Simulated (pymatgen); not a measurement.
# BaO: powder lines when the lattice is scaled

BaO, hexagonal, space group P6₃mc (No. 186), with a = 4.361 Å and c = 6.606 Å (computed by DFT). Kinematic patterns for X-rays of 0.4138 Å, computed for this cell and for copies with all axes scaled by +1.0 % and +2.0 %.

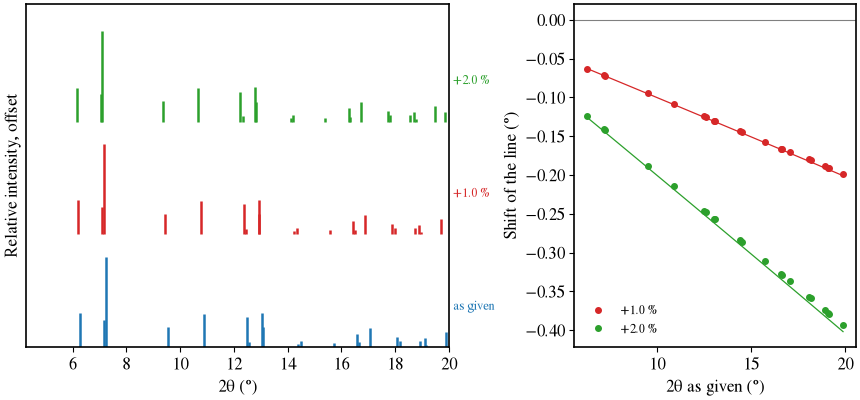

When every axis grows by 2.0 %, (100) at 6.28° moves by −0.12° and (213) at 19.89° by −0.39°. Differentiating Bragg's law gives Δ(2θ) = −2 tan θ · Δd/d (the curves on the right), so the same strain shifts lines at high angles most. That's why lattice constants are best taken from them. This is not the usual form of BaO, which has the space group Fm3̄m.

Measured cost of the runs behind these results (pymatgen, X-ray powder pattern, BaO): 3 runs, 1.3 s each, on 1 thread of Arm Neoverse V2, shared host.
